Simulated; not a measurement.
The vibrational modes at Γ computed for MgS (Niningerite, Fm-3m), space group Fm-3m.

Level of theory: DFT PBEsol, scalar-relativistic, plane waves, PAW. Run with cutoff 420 eV, 8×8×8 k-mesh, fixed occupations.

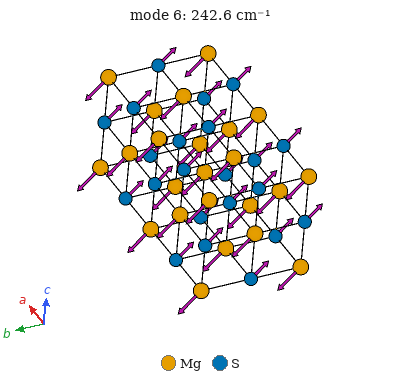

Displacement patterns of mode 6 at Γ; arrows are exaggerated. 2×1×1 conventional cells are drawn. Some periodic images of atoms are drawn too.

Read off the main features.

The highest mode in this list at Γ, 242.6 cm⁻¹, has its largest share on Mg (57 % of the kinetic energy). 2 atoms give 6 modes, of which three are translations at zero and 3 are optical. In the optical mode the centre of mass rests, so Mg takes the share M(S)/(M(Mg) + M(S)) = 57 % of the kinetic energy.

The run (DFPT phonons, PBEsol, MgS, 2 atoms, k-mesh 8×8×8, cutoff 420 eV) took 5.9 s on 4 threads of Arm Neoverse V2, shared host.

[Hosts, paths, dates, database ids (printed as entryN), source tags and the programs' standing remarks are cut or masked in the printed files.]
